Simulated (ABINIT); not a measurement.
## CdS (Hawleyite): G0W0 in ABINIT against the wavefunction cutoff in GW

Aim: move the wavefunction cutoff in GW of a G0W0 run on CdS (Hawleyite) over a wide range.

Main program and level: ABINIT 10.8.3; PBE and many-body steps on it, plane waves.

**1. The starting structure**

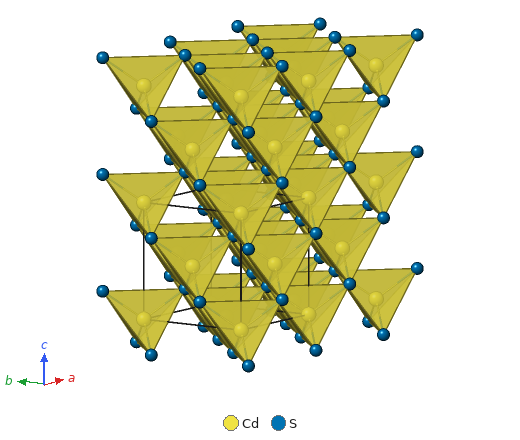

The starting structure, seen from a free direction (cadmium yellow, sulfur blue). 2×1×2 cells are drawn. This picture shows the conventional cell, with its axes. Some periodic images of atoms are drawn too.

The cell and positions come from the Crystallography Open Database and are kept as given unless a step says otherwise.

**2. Screening, 4×4×4 mesh, 93 bands, screening to 163.3 eV**

This step: ABINIT 10.8.3; RPA screening on PBE, plane waves, norm-conserving pseudopotentials.

The RPA dielectric matrix is built and inverted for each q.

File run.abi:

```
acell 3*1.0 Angstrom
rprim 
  -0.000000000000 2.916500000000 2.916500000000
  2.916500000000 -0.000000000000 2.916500000000
  2.916500000000 2.916500000000 -0.000000000000
ntypat 2
znucl 48 16
natom 2
typat 1 2
xred 
  0.000000000000 0.000000000000 0.000000000000
  0.250000000000 0.250000000000 0.250000000000
pp_dirpath "pseudos"
pseudos "Cd.upf, S.upf"
ecut 47
ngkpt 4 4 4
nshiftk 1
shiftk 0 0 0
kptopt 1
chksymbreak 0
istwfk *1
occopt 1
irdwfk 1
optdriver 3
nband 93
ecuteps 6
inclvkb 2
awtr 1
symchi 1
ecutwfn 14.1
indata_prefix "in"
outdata_prefix "out"
tmpdata_prefix "tmp"
```

Launch:

```
OMP_NUM_THREADS=1 mpirun -n 8 abinit run.abi > log
```

What it wrote:

```text
.Version 10.8.3 of ABINIT. v10.8.2 released Aug 2026.

 Symmetries : space group F-4 3 m (#216); Bravais cF (face-center cubic)
[... echo of the input left out ...]
== DATASET  1 ==================================================================
-   mpi_nproc: 8, omp_nthreads: 1 (-1 if OMP is not activated)

--- !DatasetInfo
iteration_state: {dtset: 1, }
dimensions: {natom: 2, nkpt: 8, mband: 93, nsppol: 1, nspinor: 1, nspden: 1, mpw: 869, }
cutoff_energies: {ecut:  14.1, pawecutdg:  -1.0, }
electrons: {nelect:   2.60000000E+01, charge:   0.00000000E+00, occopt:   1.00000000E+00, tsmear:   1.00000000E-02, }

 SCREENING: Calculation of the susceptibility and dielectric matrices

 Based on a program developped by R.W. Godby, V. Olevano, G. Onida, and L. Reining.
 Incorporated in ABINIT by V. Olevano, G.-M. Rignanese, and M. Torrent.
.Using double precision arithmetic ; gwpc =  8

[... cell and pseudopotentials left out ...]
--------------------------------------------------------------------------------

 ==== K-mesh for the wavefunctions ====
 Number of points in the irreducible wedge :     8
[... list of points left out ...]
 Together with 24 symmetry operations and time-reversal symmetry
 yields    64 points in the full Brillouin Zone.

 ==== Q-mesh for the screening function ====
 Number of points in the irreducible wedge :     8
[... list of points left out ...]
 Together with 24 symmetry operations and time-reversal symmetry
 yields    64 points in the full Brillouin Zone.

 setmesh: FFT mesh size selected  =    24x   24x   24
          total number of points  =        13824

 vcoul_init : cutoff-mode = AUXILIARY_FUNCTION
 q-points for optical limit:   1
     1)      0.000010    0.000020    0.000030

- screening: taking advantage of time-reversal symmetry
- Maximum band index for partially occupied states nbvw = 13
- Remaining bands to be divided among processors   nbcw = 80
- Number of bands treated by each node ~10

 Number of electrons calculated from density =   25.7713; Expected =   26.0000
 average of density, n =  0.076971
 r_s =    1.4584
 omega_plasma =   26.7620 [eV]

 calculating chi0 at frequencies [eV] :
  1    0.000000E+00    0.000000E+00
  2    0.000000E+00    2.676196E+01

--------------------------------------------------------------------------------
  q-point number  1        q = ( 0.000000, 0.000000, 0.000000) [r.l.u.]
--------------------------------------------------------------------------------
[... chi0 elements left out ...]
 For q-point:  0.000010 0.000020 0.000030
  dielectric constant =  11.2094
  dielectric constant without local fields =  11.9287

  Average fulfillment of the sum rule on Im[epsilon] for q-point    1 :     58.04  [%]
[... wings left out ...]
  q-point number  2        q = ( 0.250000, 0.000000, 0.000000) [r.l.u.]
--------------------------------------------------------------------------------
[... chi0 elements left out ...]
  Average fulfillment of the sum rule on Im[epsilon] for q-point    2 :     72.50  [%]

 [... 6 further q-points ...]
```

The job ended after 11 s (8 MPI ranks of AMD EPYC 7R43, shared host; peak memory 0.91 GiB; 85 s of CPU time).

Numbers from this step:

* ε∞ with local fields, on this mesh, along the program's q direction: 11.21
* the same without local fields: 11.93
* plasma frequency: 26.76 eV
* plane waves in the screening matrix: 259

Local fields lower ε∞ by 6 %. On a Γ-centred mesh this coarse the value itself is usually too large, while a short band sum pulls it down.

**3. 14.1 Ha**

This step: G0W0 on PBE, plane waves, norm-conserving pseudopotentials.

run.abi: that of step 2 with these lines changed.

```diff
@@ -23,8 +23,15 @@
 irdwfk 1
-optdriver 3
+optdriver 4
 nband 93
+gwcalctyp 0
+ecutsigx 14.1
+symsigma 1
+nkptgw 1
+kptgw 
+  0.0000000000 0.0000000000 0.0000000000
+bdgw 
+  11 17
 ecuteps 6
-inclvkb 2
-awtr 1
-symchi 1
+irdscr 1
+ppmodel 1
 ecutwfn 14.1
```

What it wrote:

```text
.Version 10.8.3 of ABINIT. v10.8.2 released Aug 2026.

 Symmetries : space group F-4 3 m (#216); Bravais cF (face-center cubic)
[... echo of the input left out ...]
== DATASET  1 ==================================================================
-   mpi_nproc: 8, omp_nthreads: 1 (-1 if OMP is not activated)

--- !DatasetInfo
iteration_state: {dtset: 1, }
dimensions: {natom: 2, nkpt: 8, mband: 93, nsppol: 1, nspinor: 1, nspden: 1, mpw: 869, }
cutoff_energies: {ecut:  14.1, pawecutdg:  -1.0, }
electrons: {nelect:   2.60000000E+01, charge:   0.00000000E+00, occopt:   1.00000000E+00, tsmear:   1.00000000E-02, }

 SIGMA: Calculation of the GW corrections

 Based on a program developped by R.W. Godby, V. Olevano, G. Onida, and L. Reining.
 Incorporated in ABINIT by V. Olevano, G.-M. Rignanese, and M. Torrent.
.Using double precision arithmetic ; gwpc =  8

[... cell and pseudopotentials left out ...]
--------------------------------------------------------------------------------

 ==== K-mesh for the wavefunctions ====
 Number of points in the irreducible wedge :     8
[... list of points left out ...]
 Together with 24 symmetry operations and time-reversal symmetry
 yields    64 points in the full Brillouin Zone.

 ==== Q-mesh for screening function ====
 Number of points in the irreducible wedge :     8
[... list of points left out ...]
 Together with 24 symmetry operations and time-reversal symmetry
 yields    64 points in the full Brillouin Zone.

 vcoul_init : cutoff-mode = AUXILIARY_FUNCTION
 q-points for optical limit:   1
     1)      0.000010    0.000020    0.000030
 setmesh: FFT mesh size selected  =    25x   25x   25
          total number of points  =        15625

 Number of electrons calculated from density =   25.7713; Expected =   26.0000
 average of density, n =  0.076971
 r_s =    1.4584
 omega_plasma =   26.7620 [eV]

 === KS Band Gaps ===
  >>>> For spin  1
   Minimum direct gap =   1.1447 [eV], located at k-point      :   0.0000  0.0000  0.0000
   Fundamental gap    =   1.1447 [eV], Top of valence bands at :   0.0000  0.0000  0.0000
                                       Bottom of conduction at :   0.0000  0.0000  0.0000
 SIGMA fundamental parameters:
 PLASMON POLE MODEL  1
 number of plane-waves for SigmaX                  869
 number of plane-waves for SigmaC and W            259
 number of plane-waves for wavefunctions           869
 number of bands                                    93
 number of independent spin polarizations            1
 number of spinorial components                      1
 number of k-points in IBZ                           8
 number of q-points in IBZ                           8
 number of symmetry operations                      24
 number of k-points in BZ                           64
 number of q-points in BZ                           64
 number of frequencies for dSigma/dE                 9
 frequency step for dSigma/dE [eV]                0.25
 number of omega for Sigma on real axis              0
 max omega for Sigma on real axis  [eV]           0.00
 zcut for avoiding poles [eV]                     0.10

 EPSILON^-1 parameters (SCR file):
 dimension of the eps^-1 matrix on file            259
 dimension of the eps^-1 matrix used               259
 number of plane-waves for wavefunctions           869
 number of bands                                    93
 number of q-points in IBZ                           8
 number of frequencies                               2
 number of real frequencies                          1
 number of imag frequencies                          1

 matrix elements of self-energy operator (all in [eV])

 Perturbative Calculation

--- !SelfEnergy_ee
iteration_state: {dtset: 1, }
kpoint     : [   0.000,    0.000,    0.000, ]
spin       : 1
KS_gap     :    1.145
QP_gap     :    1.891
Delta_QP_KS:    0.746
data: !SigmaeeData |
     Band     E0 <VxcDFT>   SigX SigC(E0)      Z dSigC/dE  Sig(E)    E-E0       E
       11   4.366 -15.212 -17.980   2.142   0.783  -0.277 -15.702  -0.489   3.877
       12   4.366 -15.212 -17.980   2.142   0.783  -0.277 -15.702  -0.489   3.877
       13   4.366 -15.212 -17.980   2.142   0.783  -0.277 -15.702  -0.489   3.877
       14   5.511 -10.427  -6.459  -3.653   0.813  -0.230 -10.170   0.257   5.768
       15  10.897 -10.581  -5.612  -4.208   0.811  -0.234  -9.965   0.616  11.514
       16  10.897 -10.581  -5.612  -4.208   0.811  -0.234  -9.965   0.616  11.514
       17  10.897 -10.581  -5.612  -4.208   0.811  -0.234  -9.965   0.616  11.514

== END DATASET(S) ==============================================================
================================================================================

 -outvars: echo values of variables after computation  --------
           etotal      0.0000000000E+00
            nband          93
             nkpt           8
          spgroup         216
 [... the other variables as echoed above ...]

 Calculation completed.
```

The job ended after 5.5 s (8 MPI ranks; peak memory 0.87 GiB).

Numbers from this step:

```
G0W0 gap on the points computed              : 1.891 eV
starting gap on the mesh                     : 1.145 eV
k of the valence top                         : 0, 0, 0
k of the conduction bottom                   : 0, 0, 0
Z at the valence top                         : 0.783
Z at the conduction bottom                   : 0.813
least direct G0W0 gap on the computed points : 1.891 eV
```

**4. Screening, 4×4×4 mesh, 93 bands, screening to 163.3 eV**

This step: RPA screening on PBE, plane waves, norm-conserving pseudopotentials.

run.abi: that of step 3 with these lines changed.

```diff
@@ -23,16 +23,9 @@
 irdwfk 1
-optdriver 4
+optdriver 3
 nband 93
-gwcalctyp 0
-ecutsigx 14.1
-symsigma 1
-nkptgw 1
-kptgw 
-  0.0000000000 0.0000000000 0.0000000000
-bdgw 
-  11 17
 ecuteps 6
-irdscr 1
-ppmodel 1
-ecutwfn 14.1
+inclvkb 2
+awtr 1
+symchi 1
+ecutwfn 23.5
 indata_prefix "in"
```

What it wrote:

```text
.Version 10.8.3 of ABINIT. v10.8.2 released Aug 2026.

 Symmetries : space group F-4 3 m (#216); Bravais cF (face-center cubic)
[... echo of the input left out ...]
== DATASET  1 ==================================================================
-   mpi_nproc: 8, omp_nthreads: 1 (-1 if OMP is not activated)

--- !DatasetInfo
iteration_state: {dtset: 1, }
dimensions: {natom: 2, nkpt: 8, mband: 93, nsppol: 1, nspinor: 1, nspden: 1, mpw: 1837, }
cutoff_energies: {ecut:  23.5, pawecutdg:  -1.0, }
electrons: {nelect:   2.60000000E+01, charge:   0.00000000E+00, occopt:   1.00000000E+00, tsmear:   1.00000000E-02, }

 SCREENING: Calculation of the susceptibility and dielectric matrices

 Based on a program developped by R.W. Godby, V. Olevano, G. Onida, and L. Reining.
 Incorporated in ABINIT by V. Olevano, G.-M. Rignanese, and M. Torrent.
.Using double precision arithmetic ; gwpc =  8

[... cell and pseudopotentials left out ...]
--------------------------------------------------------------------------------

 ==== K-mesh for the wavefunctions ====
 Number of points in the irreducible wedge :     8
[... list of points left out ...]
 Together with 24 symmetry operations and time-reversal symmetry
 yields    64 points in the full Brillouin Zone.

 ==== Q-mesh for the screening function ====
 Number of points in the irreducible wedge :     8
[... list of points left out ...]
 Together with 24 symmetry operations and time-reversal symmetry
 yields    64 points in the full Brillouin Zone.

 setmesh: FFT mesh size selected  =    25x   25x   25
          total number of points  =        15625

 vcoul_init : cutoff-mode = AUXILIARY_FUNCTION
 q-points for optical limit:   1
     1)      0.000010    0.000020    0.000030

- screening: taking advantage of time-reversal symmetry
- Maximum band index for partially occupied states nbvw = 13
- Remaining bands to be divided among processors   nbcw = 80
- Number of bands treated by each node ~10

 Number of electrons calculated from density =   25.9800; Expected =   26.0000
 average of density, n =  0.077594
 r_s =    1.4544
 omega_plasma =   26.8701 [eV]

 calculating chi0 at frequencies [eV] :
  1    0.000000E+00    0.000000E+00
  2    0.000000E+00    2.687008E+01

--------------------------------------------------------------------------------
  q-point number  1        q = ( 0.000000, 0.000000, 0.000000) [r.l.u.]
--------------------------------------------------------------------------------
[... chi0 elements left out ...]
 For q-point:  0.000010 0.000020 0.000030
  dielectric constant =  11.0932
  dielectric constant without local fields =  11.8039

  Average fulfillment of the sum rule on Im[epsilon] for q-point    1 :     58.70  [%]
[... wings left out ...]
  q-point number  2        q = ( 0.250000, 0.000000, 0.000000) [r.l.u.]
--------------------------------------------------------------------------------
[... chi0 elements left out ...]
  Average fulfillment of the sum rule on Im[epsilon] for q-point    2 :     72.23  [%]

 [... 6 further q-points ...]
```

Wall time 11 s (8 MPI ranks); peak memory 1 GiB; 87 s of CPU time.

This step gave:

| Property | Result |
| --- | --- |
| ε∞ with local fields, on this mesh, along the program's q direction | 11.09 |
| the same without local fields | 11.80 |
| plasma frequency | 26.87 eV |
| plane waves in the screening matrix | 259 |

**5. 23.5 Ha**

The self-energy is evaluated for the states that the input lists, and the levels follow from it, in one-shot runs by the linearised quasiparticle equation.

This step: G0W0 on PBE, plane waves, norm-conserving pseudopotentials.

run.abi: that of step 4 with these lines changed.

```diff
@@ -23,8 +23,15 @@
 irdwfk 1
-optdriver 3
+optdriver 4
 nband 93
+gwcalctyp 0
+ecutsigx 23.5
+symsigma 1
+nkptgw 1
+kptgw 
+  0.0000000000 0.0000000000 0.0000000000
+bdgw 
+  11 17
 ecuteps 6
-inclvkb 2
-awtr 1
-symchi 1
+irdscr 1
+ppmodel 1
 ecutwfn 23.5
```

What it wrote:

```text
.Version 10.8.3 of ABINIT. v10.8.2 released Aug 2026.

 Symmetries : space group F-4 3 m (#216); Bravais cF (face-center cubic)
[... echo of the input left out ...]
== DATASET  1 ==================================================================
-   mpi_nproc: 8, omp_nthreads: 1 (-1 if OMP is not activated)

--- !DatasetInfo
iteration_state: {dtset: 1, }
dimensions: {natom: 2, nkpt: 8, mband: 93, nsppol: 1, nspinor: 1, nspden: 1, mpw: 1837, }
cutoff_energies: {ecut:  23.5, pawecutdg:  -1.0, }
electrons: {nelect:   2.60000000E+01, charge:   0.00000000E+00, occopt:   1.00000000E+00, tsmear:   1.00000000E-02, }

 SIGMA: Calculation of the GW corrections

 Based on a program developped by R.W. Godby, V. Olevano, G. Onida, and L. Reining.
 Incorporated in ABINIT by V. Olevano, G.-M. Rignanese, and M. Torrent.
.Using double precision arithmetic ; gwpc =  8

[... cell and pseudopotentials left out ...]
--------------------------------------------------------------------------------

 ==== K-mesh for the wavefunctions ====
 Number of points in the irreducible wedge :     8
[... list of points left out ...]
 Together with 24 symmetry operations and time-reversal symmetry
 yields    64 points in the full Brillouin Zone.

 ==== Q-mesh for screening function ====
 Number of points in the irreducible wedge :     8
[... list of points left out ...]
 Together with 24 symmetry operations and time-reversal symmetry
 yields    64 points in the full Brillouin Zone.

 vcoul_init : cutoff-mode = AUXILIARY_FUNCTION
 q-points for optical limit:   1
     1)      0.000010    0.000020    0.000030
 setmesh: FFT mesh size selected  =    36x   36x   36
          total number of points  =        46656

 Number of electrons calculated from density =   25.9800; Expected =   26.0000
[...]
number of q-points in BZ                           64
 number of frequencies for dSigma/dE                 9
 frequency step for dSigma/dE [eV]                0.25
 number of omega for Sigma on real axis              0
 max omega for Sigma on real axis  [eV]           0.00
 zcut for avoiding poles [eV]                     0.10

 EPSILON^-1 parameters (SCR file):
 dimension of the eps^-1 matrix on file            259
 dimension of the eps^-1 matrix used               259
 number of plane-waves for wavefunctions          1837
 number of bands                                    93
 number of q-points in IBZ                           8
 number of frequencies                               2
 number of real frequencies                          1
 number of imag frequencies                          1

 matrix elements of self-energy operator (all in [eV])

 Perturbative Calculation

--- !SelfEnergy_ee
iteration_state: {dtset: 1, }
kpoint     : [   0.000,    0.000,    0.000, ]
spin       : 1
KS_gap     :    1.145
QP_gap     :    2.025
Delta_QP_KS:    0.880
data: !SigmaeeData |
     Band     E0 <VxcDFT>   SigX SigC(E0)      Z dSigC/dE  Sig(E)    E-E0       E
       11   4.366 -15.384 -18.370   2.183   0.782  -0.279 -16.012  -0.628   3.738
       12   4.366 -15.384 -18.370   2.183   0.782  -0.279 -16.012  -0.628   3.738
       13   4.366 -15.384 -18.370   2.183   0.782  -0.279 -16.012  -0.628   3.738
       14   5.511 -10.597  -6.625  -3.662   0.813  -0.230 -10.345   0.252   5.763
       15  10.897 -10.631  -5.769  -4.214   0.811  -0.233 -10.106   0.525  11.423
       16  10.897 -10.631  -5.769  -4.214   0.811  -0.233 -10.106   0.525  11.423
       17  10.897 -10.631  -5.769  -4.214   0.811  -0.233 -10.106   0.525  11.423

== END DATASET(S) ==============================================================
================================================================================

 -outvars: echo values of variables after computation  --------
           etotal      0.0000000000E+00
            nband          93
             nkpt           8
          spgroup         216
 [... the other variables as echoed above ...]

 Calculation completed.
```

Wall time 5.9 s (8 MPI ranks); peak memory 1.1 GiB; 44 s of CPU time.

This step gave:

* G0W0 gap on the points computed: 2.025 eV
* starting gap on the mesh: 1.145 eV
* k of the valence top: 0, 0, 0
* k of the conduction bottom: 0, 0, 0
* Z at the valence top: 0.782
* Z at the conduction bottom: 0.813
* least direct G0W0 gap on the computed points: 2.025 eV

The gap on the mesh goes from 1.14 eV to 2.02 eV, a correction of +0.88 eV.

**6. Screening, 4×4×4 mesh, 93 bands, screening to 163.3 eV**

This step: RPA screening on PBE, plane waves, norm-conserving pseudopotentials.

run.abi: that of step 5 with these lines changed.

```diff
@@ -23,16 +23,9 @@
 irdwfk 1
-optdriver 4
+optdriver 3
 nband 93
-gwcalctyp 0
-ecutsigx 23.5
-symsigma 1
-nkptgw 1
-kptgw 
-  0.0000000000 0.0000000000 0.0000000000
-bdgw 
-  11 17
 ecuteps 6
-irdscr 1
-ppmodel 1
-ecutwfn 23.5
+inclvkb 2
+awtr 1
+symchi 1
+ecutwfn 35.2
 indata_prefix "in"
```

What it wrote:

```text
.Version 10.8.3 of ABINIT. v10.8.2 released Aug 2026.

 Symmetries : space group F-4 3 m (#216); Bravais cF (face-center cubic)
[... echo of the input left out ...]
== DATASET  1 ==================================================================
-   mpi_nproc: 8, omp_nthreads: 1 (-1 if OMP is not activated)

--- !DatasetInfo
iteration_state: {dtset: 1, }
dimensions: {natom: 2, nkpt: 8, mband: 93, nsppol: 1, nspinor: 1, nspden: 1, mpw: 3383, }
cutoff_energies: {ecut:  35.2, pawecutdg:  -1.0, }
[...]
--------------------------------------------------------------------------------
[... chi0 elements left out ...]
 For q-point:  0.000010 0.000020 0.000030
  dielectric constant =  11.0661
  dielectric constant without local fields =  11.7740

  Average fulfillment of the sum rule on Im[epsilon] for q-point    1 :     58.78  [%]
[... wings left out ...]
  q-point number  2        q = ( 0.250000, 0.000000, 0.000000) [r.l.u.]
--------------------------------------------------------------------------------
[... chi0 elements left out ...]
  Average fulfillment of the sum rule on Im[epsilon] for q-point    2 :     72.29  [%]

 [... 6 further q-points ...]
```

Run time: 16 s. Hardware: 8 MPI ranks; peak memory 1.4 GiB.

Numbers from this step:

- ε∞ with local fields, on this mesh, along the program's q direction: 11.07
- the same without local fields: 11.77
- plasma frequency: 26.88 eV
- plane waves in the screening matrix: 259

(Continued in part 2 of 2.)

[Paths, hosts, dates, memory and timing lines, banners, echoed tables and standing remarks are left out of the program output.]

[Logs are printed without paths, hosts, clocks, repeated set-up lines and the standing remarks that a program may print on its own settings, such as how far it seeks lower states.]

[Runs of the session that timed out or met a known fault of the program may be left out.]

[Hosts, paths, dates, database ids (printed as entryN), source tags and the programs' standing remarks are cut or masked in the printed files.]

[G0W0 gaps are taken among the corrected bands and points alone; a level outside them can change the order at an edge.]

[Where the unnamed code stands beside ABINIT at settings called matched, ABINIT's density can come from a denser mesh and the files from another edition; pairs whose starting gaps differed by over 0.03 eV were left out, so agreement reads better than it is.]
